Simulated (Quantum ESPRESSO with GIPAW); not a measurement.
# C₄H₄O₂: what parts the ¹⁷O shieldings of O(1) and O(2)

C₄H₄O₂ in the triclinic space group P1̄. Shieldings were computed by the GIPAW method with PBEsol in Quantum ESPRESSO, after the atoms had been relaxed in the given cell. The method adds up four parts: the currents of the core electrons, of the valence electrons as smooth waves, and two corrections for what these waves miss close to the nucleus, one diamagnetic and one paramagnetic.

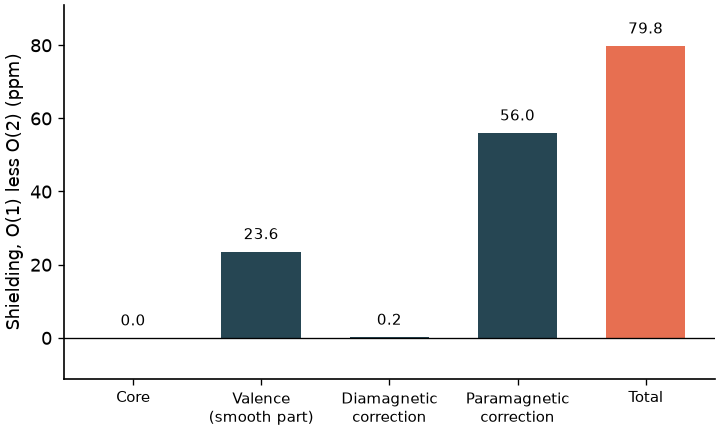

| site | neighbours | core | valence | diamagnetic corr. | paramagnetic corr. | shielding (ppm) |
| --- | --- | --- | --- | --- | --- | --- |
| O(2) | one C at 1.25 Å | 270.5 | −16.5 | 17.6 | −316.9 | −45.3 |
| O(1) | the oxygen of a hydroxyl group | 270.5 | 7.1 | 17.8 | −260.9 | 34.5 |

O(1) is shielded by 79.8 ppm more than O(2). Most of this, 56.0 ppm, comes from the paramagnetic correction. The core, though it shields strongly, is taken from the free atom and drops out of the difference. Paramagnetic currents need empty states that the field can mix in, so they answer to bonding far more than diamagnetic ones do.

Wall times in the study that this comes from, which may hold more runs than are used here (PBEsol, H2C2O, 20 atoms, k-mesh 4×3×3, cutoff 55 Ry), all on 4 MPI ranks of Arm Neoverse V1, shared host:

| program | run | wall time |
| --- | --- | --- |
| Quantum ESPRESSO | SCF | 100 s |
| Quantum ESPRESSO's gipaw.x | NMR shieldings | 19 min |

Each time is that of one step. Some steps read the files of earlier runs, which need not all be listed here.

[This study's Quantum ESPRESSO runs used a patched development version (8.0dev).]
